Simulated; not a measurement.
# Sr2MoO4: which magnetic order is lowest

Wanted: the moments of Sr2MoO4 and the energy of each order that was tried.

Calculated with an electronic-structure code; PBEsol with U = 1.6 eV on Mo d; plane-wave spin-polarised DFT, collinear, default PAW files, self-consistent single point.

### Step 1. Starting point

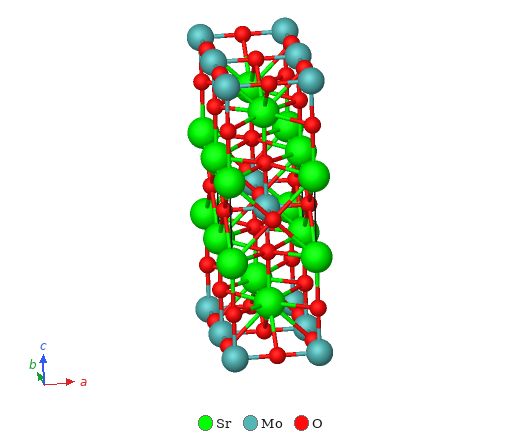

Start, viewed slightly off an axis; strontium green, molybdenum teal, oxygen red. 1×2×1 cells are drawn. This picture shows the conventional cell, with its axes. Some periodic images of atoms are drawn too.

### Step 2. Order 1, typed as ferro +

The first start has every moment pointing the same way.

input.yaml

```yaml
crystal:
  lattice:
    - [-1.9467807415, 1.9467807415, 6.4837030641]
    - [1.9467807415, -1.9467807415, 6.4837030641]
    - [1.9467807415, 1.9467807415, -6.4837030641]
  atoms:
    - { symbol: Sr, position: [0.35105799, 0.35105799, 0.0] }
    - { symbol: Sr, position: [0.64894201, 0.64894201, 0.0] }
    - { symbol: Mo, position: [0.0, 0.0, 0.0], spin: 2.0 }
    - { symbol: O, position: [0.5, 0.0, 0.5] }
    - { symbol: O, position: [0.0, 0.5, 0.5] }
    - { symbol: O, position: [0.83682152, 0.83682152, 0.0] }
    - { symbol: O, position: [0.16317848, 0.16317848, 0.0] }
magnetization:
  spin_polarized: true
kpoints:
  mp_grid: { grid: [8, 8, 8] }
hamiltonian:
  xc: pbesol
  hubbard:
    sites: [{ species: Mo, l: d, u_eff: 1.6 }]
    projectors: ortho-atomic
scf:
  occupations: { method: fermi_dirac, width: 0.1 }
checkpoint:
  write: ground.run
  compress: false
  write_wavefunctions: false
  write_every: 100000
```

Launch:

```
$ dft run input.yaml --threads 4 --pin off --max-ram 8192MiB --backend cpu --events-out ev --progress --plain --runs-dir out
```

Numbers of over 12 decimals in the logs are rounded to 6 here.

What it wrote:

```text
basis.fft_grid_basis auto: the FFT boxes are laid along the combinations [[1, 0, 1], [0, 1, 1], [0, 0, 1]] of the cell's own vectors, 3.894, 3.894 and 7.044 Å long. The dense box has 27×27×48 points. Along the cell's own vectors, as sized, it would have 48×48×48, 3.16 times as many. Of the 16 symmetry operations that the crystal satisfies within crystal.symmetry.tolerance (time reversal apart; of a slab, those that k [...]
Engine: dft, aarch64-unknown-linux-gnu
Pseudopotentials: kind: paw
Pseudopotential: Sr, paw, valence charge 10, recommended cutoff 420 eV (normal), Sr.paw
Pseudopotential: Mo, paw, valence charge 14, recommended cutoff 420 eV (normal), Mo.paw
Pseudopotential: O, paw, valence charge 6, recommended cutoff 420 eV (normal), O.paw
Functional definition: PBEsol
  exchange = pbesol_x
  correlation = pbesol_c
Crystal: 7 atoms, lattice volume = 98.292 Å³
Basis set: ecut = 420 eV, 1929 PW (Γ), FFT grids on a1+a3, a2+a3, a3
Bands: 37, of which v1, the nominal top of the filled ones, is band 29 counted from 1 (28 counted from 0)
Symmetry: 16 space group operations
Space group: I4/mmm (ITA 139), of the structure as read, at distance tolerance 4.6e-5 Å
Magnetic group: BNS 139.531 (UNI 1191), of the structure as read, at distance tolerance 4.6e-5 Å
k-points: 59 of 512
Non-local potential: Sr, projectors of the file, l = 0: 3, l = 1: 2, l = 2: 2
Non-local potential: Mo, projectors of the file, l = 0: 3, l = 1: 2, l = 2: 2, l = 3: 1
Non-local potential: O, projectors of the file, l = 0: 2, l = 1: 2, l = 2: 1
PAW form: soft (Blöchl's): semilocal exchange-correlation on the pseudo side does not see the compensation charge
PAW frozen core: Sr, regenerated for the run's functional, and the local potential with it (the file was generated under x = pbe(κ = 0.804, μ = 0.219515), c = pbe(β = 0.066725))
PAW frozen core: Mo, regenerated for the run's functional, and the local potential with it (the file was generated under x = pbe(κ = 0.804, μ = 0.219515), c = pbe(β = 0.066725))
PAW frozen core: O, regenerated for the run's functional, and the local potential with it (the file was generated under x = pbe(κ = 0.804, μ = 0.219515), c = pbe(β = 0.066725))
PAW one-centre angular grid: Sr, 110 points (default); XC on 64 Gauss nodes
PAW one-centre angular grid: Mo, 590 points (default); XC on 64 Gauss nodes
PAW one-centre angular grid: O, 110 points (default); XC on 64 Gauss nodes
Initial density: superposition of atomic densities (chi_scale 0.1, normalization cell, long waves kept (reshape's long-wave potential 0.25 eV rms))
Starting moments: Σ|m| = 2 μB on 1 of 7 sites
Initial wavefunctions: pseudopotential atomic-orbital guess
Functional: x = pbesol(κ = 0.804, μ = 0.123457), c = pbesol(β = 0.046)
SCF iter   1: F=—  HF=-14137.495706 eV  |F-HF|=—  |Δ(HF+E_count)|=         —  Δρ=8.76e-2 (↑8.76e-2 ↓3.89e-2)  dr2=4.31e1  dr2_m=1.24e0  M=0.592 μB ∫|m|=0.858 μB  β_m=0.30  ethr=3.10e-3  ⟨swp⟩=10.2  Hψ=23582  notcnv=0
preconditioner: auto → Kerker (q_TF=auto, 2.499 Å⁻¹)  [metal: Δε(μ)=0.014 eV  Ē_g=14.009 eV  σ=0.100 eV  W_gap=0.03  n_scr=32 (ndim 8)  ℏωp=25.4 eV  f_vac=0.000  D(μ)=4.29/eV (n_scr^D=32)]
spin=Collinear: Kerker preconditioning applied to the charge; magnetization (m = ρ↑ − ρ↓) channel mixes plain (no charge-response kernel on spin).
SCF iter   2: F=—  HF=-14133.539973 eV  |F-HF|=—  |Δ(HF+E_count)|=    3.96e0  Δρ=4.60e-2 (↑4.60e-2 ↓2.90e-2)  dr2=1.49e1  dr2_m=3.47e-1  M=1.036 μB ∫|m|=1.206 μB  β_m=0.30  ethr=3.10e-3  ⟨swp⟩=3.1  Hψ=9958  notcnv=0  defer=8
SCF iter   3: F=—  HF=-14131.505719 eV  |F-HF|=—  |Δ(HF+E_count)|=    2.03e0  Δρ=1.96e-2 (↑1.50e-2 ↓1.96e-2)  dr2=1.46e0  dr2_m=1.20e-1  M=1.148 μB ∫|m|=1.247 μB  β_m=0.30  ethr=3.10e-3  ⟨swp⟩=5.6  Hψ=14968  notcnv=0  defer=11
SCF iter   4: F=—  HF=-14131.266992 eV  |F-HF|=—  |Δ(HF+E_count)|=   2.39e-1  Δρ=1.24e-2 (↑1.10e-2 ↓1.24e-2)  dr2=2.75e-1  dr2_m=5.89e-2  M=1.236 μB ∫|m|=1.303 μB  β_m=1.00  ethr=2.52e-3  ⟨swp⟩=5.2  Hψ=9603  notcnv=0  defer=48
SCF iter   5: F=—  HF=-14131.275317 eV  |F-HF|=—  |Δ(HF+E_count)|=   8.33e-3  Δρ=4.96e-3 (↑4.96e-3 ↓4.51e-3)  dr2=1.18e-1  dr2_m=1.35e-3  M=1.284 μB ∫|m|=1.335 μB  β_m=1.00  ethr=4.74e-4  ⟨swp⟩=2.5  Hψ=8130  notcnv=0  defer=57
SCF iter   6: F=—  HF=-14131.267812 eV  |F-HF|=—  |Δ(HF+E_count)|=   7.51e-3  Δρ=2.57e-3 (↑2.44e-3 ↓2.57e-3)  dr2=3.30e-2  dr2_m=3.16e-4  M=1.318 μB ∫|m|=1.362 μB  β_m=1.00  ethr=2.03e-4  ⟨swp⟩=2.5  Hψ=7048  notcnv=0  defer=59
SCF iter   7: F=—  HF=-14131.271010 eV  |F-HF|=—  |Δ(HF+E_count)|=   3.20e-3  Δρ=1.00e-3 (↑8.73e-4 ↓1.00e-3)  dr2=3.57e-3  dr2_m=3.13e-4  M=1.352 μB ∫|m|=1.392 μB  β_m=1.00  ethr=5.69e-5  ⟨swp⟩=2.7  Hψ=7648  notcnv=0  defer=59
SCF iter   8: F=—  HF=-14131.275114 eV  |F-HF|=—  |Δ(HF+E_count)|=   4.10e-3  Δρ=7.83e-4 (↑7.83e-4 ↓7.73e-4)  dr2=2.15e-3  dr2_m=1.37e-4  M=1.373 μB ∫|m|=1.411 μB  β_m=1.00  ethr=6.16e-6  ⟨swp⟩=1.1  Hψ=5040  notcnv=0  defer=65
SCF iter   9: F=—  HF=-14131.277706 eV  |F-HF|=—  |Δ(HF+E_count)|=   2.59e-3  Δρ=4.87e-4 (↑4.87e-4 ↓3.58e-4)  dr2=2.62e-4  dr2_m=8.37e-5  M=1.390 μB ∫|m|=1.425 μB  β_m=1.00  ethr=3.71e-6  ⟨swp⟩=2.0  Hψ=7628  notcnv=0  defer=65
SCF iter  10: F=—  HF=-14131.279301 eV  |F-HF|=—  |Δ(HF+E_count)|=   1.59e-3  Δρ=3.81e-4 (↑3.81e-4 ↓3.13e-4)  dr2=1.00e-4  dr2_m=6.77e-5  M=1.405 μB ∫|m|=1.439 μB  β_m=1.00  ethr=4.52e-7  ⟨swp⟩=2.1  Hψ=6187  notcnv=0  defer=66
[...]
spin-set hold released at iteration 12 (site moments contracting): the magnetisation degrees of freedom join the quasi-Newton model from the next iteration; the mixer history was flushed
[...]
SCF iter  18: F=—  HF=-14131.282853 eV  |F-HF|=—  |Δ(HF+E_count)|=   2.59e-6  Δρ=2.51e-5 (↑2.51e-5 ↓1.02e-5)  dr2=2.51e-7  dr2_m=1.85e-7  M=1.530 μB ∫|m|=1.564 μB  β_m=0.96  ethr=6.30e-9  ⟨swp⟩=2.0  Hψ=7696  notcnv=0  defer=69
SCF iter  19: F=—  HF=-14131.282854 eV  |F-HF|=—  |Δ(HF+E_count)|=   4.66e-7  Δρ=8.33e-6 (↑5.60e-6 ↓8.33e-6)  dr2=1.09e-7  dr2_m=1.67e-8  M=1.532 μB ∫|m|=1.567 μB  β_m=0.89  ethr=1.72e-10  ⟨swp⟩=3.2  Hψ=11772  notcnv=0
SCF iter  20: F=-14131.282854 eV  HF=-14131.282854 eV  |F-HF|=2.89e-8  |Δ(HF+E_count)|=   8.18e-8  Δρ=3.89e-6 (↑3.89e-6 ↓3.72e-6)  dr2=3.95e-8  dr2_m=1.23e-9  M=1.532 μB ∫|m|=1.566 μB  ethr=1.72e-10  ⟨swp⟩=3.0  Hψ=9233  notcnv=0
SCF 1 converged in 20 iterations: F = -14131.282854 eV  dr2 = 3.95e-8
  greatest PAW one-centre occupation: 0.999 electrons in one spin orbital (limit 2), on the Mo atom at site 2 (counted from 0), in its partial waves of l = 0
Symmetry: 4 space group operations
k-points: 150 of 512
Initial density: read from a saved state, or passed on in memory by an earlier SCF of this step, an earlier step, the calling program or the single point that the run made first
Starting moments: Σ|m| = 2 μB on 1 of 7 sites; this step starts from the density that it was given
SCF iter   1: F=—  HF=-14130.638527 eV  |F-HF|=—  |Δ(HF+E_count)|=         —  Δρ=1.17e-2 (↑1.17e-2 ↓9.62e-3)  dr2=6.33e-3  dr2_m=1.01e-1  M=1.256 μB ∫|m|=1.304 μB  ethr=1.72e-6  ⟨swp⟩=1.1  Hψ=96848  notcnv=0
preconditioner: auto → Kerker (q_TF=auto, 2.499 Å⁻¹)  [metal: Δε(μ)=0.001 eV  Ē_g=13.816 eV  σ=0.100 eV  W_gap=0.00  n_scr=32 (ndim 8)  ℏωp=25.4 eV  f_vac=0.011  D(μ)=1.93/eV (n_scr^D=10)]
spin=Collinear: Kerker preconditioning applied to the charge; magnetization (m = ρ↑ − ρ↓) channel mixes plain (no charge-response kernel on spin).
SCF iter   2: F=—  HF=-14131.280673 eV  |F-HF|=—  |Δ(HF+E_count)|=         —  Δρ=2.36e-3 (↑1.98e-3 ↓2.36e-3)  dr2=1.33e-2  dr2_m=1.12e-3  M=1.341 μB ∫|m|=1.371 μB  ethr=1.72e-6  ⟨swp⟩=1.0  Hψ=54484  notcnv=0
SCF iter   3: F=—  HF=-14131.282716 eV  |F-HF|=—  |Δ(HF+E_count)|=   2.04e-3  Δρ=6.37e-4 (↑6.37e-4 ↓2.68e-4)  dr2=6.28e-4  dr2_m=7.70e-5  M=1.479 μB ∫|m|=1.511 μB  ethr=1.72e-6  ⟨swp⟩=1.0  Hψ=32500  notcnv=0
SCF iter   4: F=—  HF=-14131.282849 eV  |F-HF|=—  |Δ(HF+E_count)|=   1.32e-4  Δρ=1.12e-4 (↑6.51e-5 ↓1.12e-4)  dr2=2.43e-5  dr2_m=1.89e-6  M=1.523 μB ∫|m|=1.557 μB  ethr=1.08e-6  ⟨swp⟩=1.0  Hψ=25259  notcnv=0
SCF iter   5: F=—  HF=-14131.282854 eV  |F-HF|=—  |Δ(HF+E_count)|=   5.36e-6  Δρ=8.55e-6 (↑8.55e-6 ↓7.78e-6)  dr2=1.86e-7  dr2_m=1.39e-8  M=1.531 μB ∫|m|=1.565 μB  ethr=4.18e-8  ⟨swp⟩=1.0  Hψ=23970  notcnv=0
SCF iter   6: F=-14131.282854 eV  HF=-14131.282854 eV  |F-HF|=4.32e-9  |Δ(HF+E_count)|=   3.86e-8  Δρ=1.58e-6 (↑1.58e-6 ↓1.29e-6)  dr2=5.18e-9  dr2_m=2.36e-10  M=1.531 μB ∫|m|=1.566 μB  ethr=1.72e-10  ⟨swp⟩=1.1  Hψ=31576  notcnv=0
SCF iter   7: F=-14131.282854 eV  HF=-14131.282854 eV  |F-HF|=4.23e-9  |Δ(HF+E_count)|=  2.07e-10  Δρ=1.55e-6 (↑1.55e-6 ↓1.26e-6)  dr2=5.05e-9  dr2_m=2.28e-10  M=1.531 μB ∫|m|=1.566 μB  ethr=8.93e-12  ⟨swp⟩=1.0  Hψ=43942  notcnv=0
SCF 2 converged in 7 iterations: F = -14131.282854 eV  dr2 = 5.05e-9
an SCF from another whole filling of 1 corrected shell (3 electrons), with 12 of the crystal's symmetry operations given up (150 k-points in place of 59), reached no lower state that the run goes on to. This is no proof of a minimum. Whole fillings of corrected shells: 1 of 1 tried, 0 with no close
SCF converged after 20 iterations
Magnetization: 1.5316 μB (29.7658 up, 28.2342 down)
Absolute magnetization: 1.5701 μB (∫|ρ↑−ρ↓|, with the PAW one-centre terms)
Spin contamination: 0.0134 ħ² per cell (⟨S²⟩ above its minimum at these occupations)
Per-site moments (μB) at R_I (Å): [(0.00455998, 1.004978), (0.00455998, 1.004978), (0.739489, 0.803047), (0.010921, 0.803047), (0.010921, 0.803047), (0.049847, 0.872851), (0.049847, 0.872851)]
Free energy (F): -14131.282854 eV
Harris-Foulkes:  -14131.282854 eV  (|F-HF|=2.89e-8)
Internal energy: -14131.222202 eV  (E = F + TS)
E sigma→0 (E₀):  -14131.252528 eV
Entropy (-TS):   -0.060652 eV (-8.665 meV/atom)
Fermi energy:    12.243984 eV
--- Per-component energies (eV) ---
  E_band       = -262.865893
  E_kinetic    = 1633.412597
  E_local      = -4021.965769  (includes V_loc(G=0)·N_el)
  E_nonlocal   = 743.484822
  E_hartree    = 1340.706321
  E_xc         = -819.853855
  E_vxc        = -929.167132  (∫ρ·V_xc dr)
  E_hubbard    = 1.693223  (on-site DFT+U / exact-exchange correction)
  E_vhub       = -0.212464  (the Hubbard potential's part of the band-sum identity)
  E_paw        = -9041.216051  (= ΣΔE_a)
  E_vpaw       = -369.835920  (= ΣTr[D̂ρ^β])
  E_aug_tail   = 0.009721  (compensation charges beyond the density's cutoff)
  E_ewald      = -3968.112355
  E_core_change = 0.619146  (= ΣΔE_core)
  E_smearing   = -0.060652  (= −TS)
  E_closure    = 0.000000  (closes the sum)
  Σ components = -14131.282854   (vs F -14131.282854, Δ=0.00e0)
Occupation matrices written to <dir>
```

Run time: 2.2 min. Hardware: 4 threads of Arm Neoverse V1, shared host; peak memory 2.7 GiB.

Site moment by atom:

```
atom  site moment (μB)
 Sr1             0.005
 Sr2             0.005
 Mo3             0.739
  O4             0.011
  O5             0.011
  O6             0.050
  O7             0.050
```

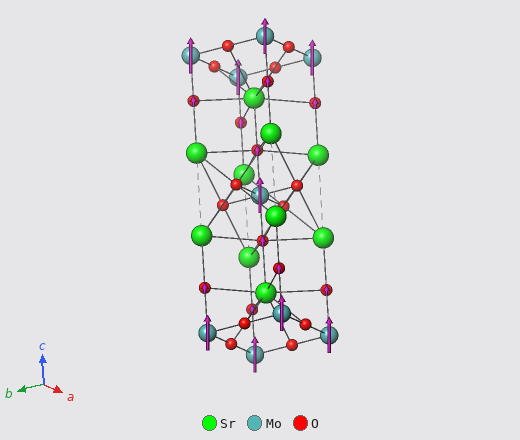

Site moment as arrows, the longest 0.739 μB. Up and down stand for the sign. Arrows give size and sign along the axis of quantisation, drawn up and down the page. Each arrow also spans its atom, so small moments look longer than they are. Some periodic images of atoms are drawn too.

The run ends ferromagnetic, with moments up to 0.739 μB.

### Step 3. Order 2, typed as antiferro q=(0,0,1/2) +−

Wavevectors q are in fractions of the reciprocal vectors of the first cell as typed.

Now an order with opposed moments, at the same cutoff and smearing.

The shells start from the occupation matrices of the lowest run so far, in the hope that the orders share one orbital state.

The cell is doubled to 14 atoms to hold this order.

input.yaml

```yaml
crystal:
  lattice:
    - [-1.9467807415, 1.9467807415, 6.4837030641]
    - [1.9467807415, -1.9467807415, 6.4837030641]
    - [3.893561483, 3.893561483, -12.9674061282]
  atoms:
    - { symbol: Sr, position: [0.35105799, 0.35105799, 0.0] }
    - { symbol: Sr, position: [0.35105799, 0.35105799, 0.5] }
    - { symbol: Sr, position: [0.64894201, 0.64894201, 0.0] }
    - { symbol: Sr, position: [0.64894201, 0.64894201, 0.5] }
    - { symbol: Mo, position: [0.0, 0.0, 0.0], spin: 2.0 }
    - { symbol: Mo, position: [0.0, 0.0, 0.5], spin: -2.0 }
    - { symbol: O, position: [0.5, 0.0, 0.25] }
    - { symbol: O, position: [0.5, 0.0, 0.75] }
    - { symbol: O, position: [0.0, 0.5, 0.25] }
    - { symbol: O, position: [0.0, 0.5, 0.75] }
    - { symbol: O, position: [0.83682152, 0.83682152, 0.0] }
    - { symbol: O, position: [0.83682152, 0.83682152, 0.5] }
    - { symbol: O, position: [0.16317848, 0.16317848, 0.0] }
    - { symbol: O, position: [0.16317848, 0.16317848, 0.5] }
magnetization:
  spin_polarized: true
kpoints:
  mp_grid: { grid: [8, 8, 4] }
hamiltonian:
  xc: pbesol
  hubbard:
    occupation_matrices:
      a2_more:
        matrix:
          - [0.363, 0.0, 0.0, 0.0, 0.0]
          - [0.0, 0.7812, 0.0, 0.0, 0.0]
          - [0.0, 0.0, 0.7812, 0.0, 0.0]
          - [0.0, 0.0, 0.0, 0.3571, 0.0]
          - [0.0, 0.0, 0.0, 0.0, 0.6134]
      a2_less:
        matrix:
          - [0.3401, 0.0, 0.0, 0.0, 0.0]
          - [0.0, 0.2647, 0.0, 0.0, 0.0]
          - [0.0, 0.0, 0.2647, 0.0, 0.0]
          - [0.0, 0.0, 0.0, 0.34, 0.0]
          - [0.0, 0.0, 0.0, 0.0, 0.3931]
    sites:
      - { site: 4, l: d, u_eff: 1.6, starting_ns: [{ spin: up, occupation_matrix: a2_more }, { spin: down, occupation_matrix: a2_less }] }
      - { site: 5, l: d, u_eff: 1.6, starting_ns: [{ spin: up, occupation_matrix: a2_less }, { spin: down, occupation_matrix: a2_more }] }
    projectors: ortho-atomic
scf:
  occupations: { method: fermi_dirac, width: 0.1 }
  lower_state_search: "off"
checkpoint:
  write: ground.run
  compress: false
  write_wavefunctions: false
  write_every: 100000
```

What it wrote:

```text
[...]
Crystal: 14 atoms, lattice volume = 196.584 Å³
Basis set: ecut = 420 eV, 3827 PW (Γ), FFT grids on a1+a2+a3, a2, −a1+a2
Bands: 74, of which v1, the nominal top of the filled ones, is band 58 counted from 1 (57 counted from 0)
Symmetry: 8 space group operations
[...]
k-points: 55 of 256
[...]
Starting moments: Σ|m| = 4 μB on 2 of 14 sites
Starting magnetic order: antiferromagnet; a translation exchanges its spin sublattices: spin-degenerate at every k-point
[...]
SCF iter   1: F=—  HF=-28275.205556 eV  |F-HF|=—  |Δ(HF+E_count)|=         —  Δρ=7.00e-2 (↑7.00e-2 ↓7.00e-2)  dr2=9.17e1  dr2_m=2.76e0  M=0.000 μB ∫|m|=1.017 μB  β_m=0.30  ethr=3.10e-3  ⟨swp⟩=12.7  Hψ=23636  notcnv=0  defer=2
[...]
SCF iter  19: F=-28262.584389 eV  HF=-28262.584389 eV  |F-HF|=5.53e-10  |Δ(HF+E_count)|=   2.75e-8  Δρ=8.70e-7 (↑8.70e-7 ↓8.70e-7)  dr2=1.71e-9  dr2_m=9.72e-10  M=0.000 μB ∫|m|=2.422 μB  ethr=1.09e-11  ⟨swp⟩=1.0  Hψ=11431  notcnv=0
SCF 1 converged in 19 iterations: F = -28262.584389 eV  dr2 = 1.71e-9
[...]
SCF converged after 19 iterations
Magnetization: 0.0000 μB (58.0000 up, 58.0000 down)
Absolute magnetization: 2.4246 μB (∫|ρ↑−ρ↓|, with the PAW one-centre terms)
[...]
Per-site moments (μB) at R_I (Å): [(0.000831473, 1.004978), (-0.000831473, 1.004978), (0.000831473, 1.004978), (-0.000831473, 1.004978), (0.623859, 0.803047), (-0.623859, 0.803047), (-5.668577190904174e-19, 0.803047), (-3.111180573029917e-18, 0.803047), (1.837178852866139e-18, 0.803047), (-8.66419411800742e-18, 0.803047), (0.010677, 0.872851), (-0.010677, 0.872851), (0.010677, 0.872851), (-0.010677, 0.872851)]
Free energy (F): -28262.584389 eV
[...]
Internal energy: -28262.383130 eV  (E = F + TS)
E sigma→0 (E₀):  -28262.483760 eV
Entropy (-TS):   -0.201259 eV (-14.376 meV/atom)
Fermi energy:    11.754589 eV
[...]
--- Specified on-site occupations, and those of the state reported ---
  electrons in the specified blocks: 8.9970 specified, 9.0417 found
  site 4 (l=d) ↑: largest change of an orbital's occupation 0.1282; electrons 2.8959 specified, 2.7834 found; spectral distance 0.1302
  site 5 (l=d) ↓: largest change of an orbital's occupation 0.1282; electrons 2.8959 specified, 2.7834 found; spectral distance 0.1302
[...]
Occupation matrices written to <dir>
```

Run time: 35 s. Hardware: 4 threads; peak memory 1.5 GiB.

Site moment by atom:

```
atom  site moment (μB)
 Sr1             0.001
 Sr2            -0.001
 Sr3             0.001
 Sr4            -0.001
 Mo5             0.624
 Mo6            -0.624
  O7             0.000
  O8             0.000
  O9             0.000
 O10             0.000
 O11             0.011
 O12            -0.011
 O13             0.011
 O14            -0.011
```

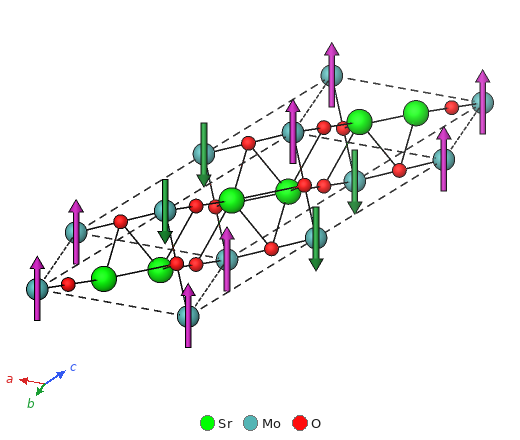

Site moment as arrows, the longest 0.624 μB. Up and down stand for the sign. Arrows give size and sign along the axis of quantisation, drawn up and down the page. The two directions have two colours. Some periodic images of atoms are drawn too.

The run ends antiferromagnetic, with moments up to 0.624 μB, 1.33 meV an atom below the first run in free energy.

(Part 1 of 2 ends here.)

[Logs and program files are shortened in this print: banners, set-up blocks, solver, clock and traceback lines can be left out without a mark of their own.]

[Logs are printed without paths, hosts, clocks, repeated set-up lines and the standing remarks that a program may print on its own settings, such as how far it seeks lower states.]

[Hosts, paths, dates, database ids (printed as entryN), source tags and the programs' standing remarks are cut or masked in the printed files.]

[Where a cell is said to come from a database of computed structures, the database is the Materials Project.]
